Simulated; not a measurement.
# SnI₂: what the fields show

Input file:

```
crystal:
  lattice:
    - [4.4910830791, 0.0, 0.0]
    - [-2.2433208905, 7.2760672781, 0.0]
    - [-0.0321619036, -0.3536372884, 11.0961531334]
  atoms:
    - { symbol: Sn, position: [0.0, 0.0, 0.0] }
    - { symbol: Sn, position: [0.2672682, 0.53744765, 0.31166353] }
    - { symbol: Sn, position: [0.7327318, 0.46255235, 0.68833647] }
    - { symbol: I, position: [0.0828257, 0.16546245, 0.73406469] }
    - { symbol: I, position: [0.9171743, 0.83453755, 0.26593531] }
    - { symbol: I, position: [0.35740047, 0.71720874, 0.55959238] }
    - { symbol: I, position: [0.64259953, 0.28279126, 0.44040762] }
    - { symbol: I, position: [0.35556619, 0.71345156, 0.92125074] }
    - { symbol: I, position: [0.64443381, 0.28654844, 0.07874926] }
scf:
  occupations: { method: fixed }
output:
  forces: true
  stress: true
  eigenvalues: true
  write_density: true
  write_potential: true
  elf: true
  volumetric_format: npy
kpoints:
  mp_grid: { grid: [7, 4, 3] }
relax:
  f_tol: 0.003
  max_steps: 80
  cell: { stress_tol: 0.03 }
hamiltonian:
  dispersion: d3bj
```

Launched as:

```sh
dft run input.yaml --threads 8 --pin off --max-ram 32768MiB --backend cpu --events-out ev --progress --plain --runs-dir out
```

Below, planes, directions and counts refer to the conventional cell (a = 14.19 Å, b = 4.42 Å, c = 10.81 Å, α = 89.99°, β = 92.48°, γ = 90.00°).

The fields are those of the relaxed geometry.

Space group C2/m; a structure from a database of computed crystals, not necessarily the ambient phase.

The calculation used an electronic-structure code, DFT PBE+D3(BJ), scalar-relativistic, plane waves, PAW.

The density is the valence pseudo-density of a PAW calculation; it isn't the true density close to the nuclei.

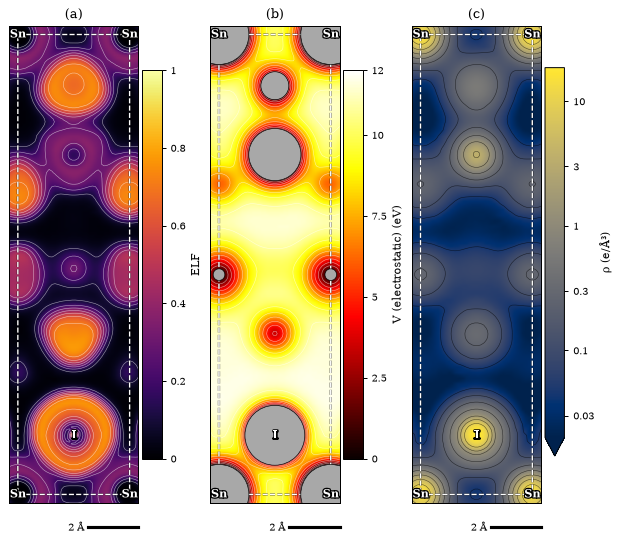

Figure 1. (a) electron localisation function; (b) electrostatic potential energy of an electron; (c) valence charge density (pseudo) on the (101) plane of the conventional cell. Grey discs cover the atomic cores in the potential map.

Q: Describe what can be read from this map.

A:
- The plane passes through Sn and I nuclei.
- Atoms just off the plane (Sn, 0.6 Å away) can leave unmarked features too.
- Sn–I (3.22 Å): the density is about 0.2 e/Å³ at the midpoint; the ELF peaks at about 0.75 in the valence shell of I, 1.2 Å from its nucleus, and drops to about 0.30 between the two atoms.
- Between the atoms the lowest density in this plane is 0.01 e/Å³.
- Outside the cores the potential energy rises away from the atoms and is highest about 2.3 Å from the nearest atoms; its zero is arbitrary.

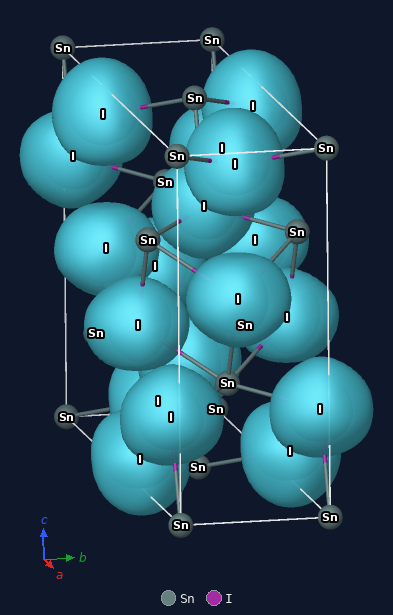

Figure 2. Isosurface of the ELF at 0.65 (cyan), seen slightly off an axis. Only the valence region is drawn (cores and ρ < 0.01 e/Å³ removed). Sticks mark near contacts.

Q: Identify the bonds, lone pairs and shells in this picture.

A: At this value the surface marks out twelve regions wrapped around I (the valence shell of each), counted in one cell of 18 atoms. Any copies at cell faces, edges or corners count once. Along the contacts the grid gives the following. Sn–I (3.05 Å): the ELF peaks at about 0.75 in the valence shell of I, 1.3 Å from its nucleus, and drops to about 0.25 between the two atoms. Sn–I (3.15 Å): the ELF is about 0.45 at the midpoint and 0.30 at its lowest between the atoms.

Q: Does the calculation make it a metal, or give it a gap?

A: It is gapped, with a Kohn–Sham gap of 1.6 eV on the k-point mesh, an upper bound to the gap of this method.

The PBE+D3(BJ) cell relaxation behind this (9 atoms in its input) needed 41 s on 8 threads of AMD EPYC 9R45 (Zen 5), with a peak memory of 2.2 GiB. The host was shared, and the program was a development build.
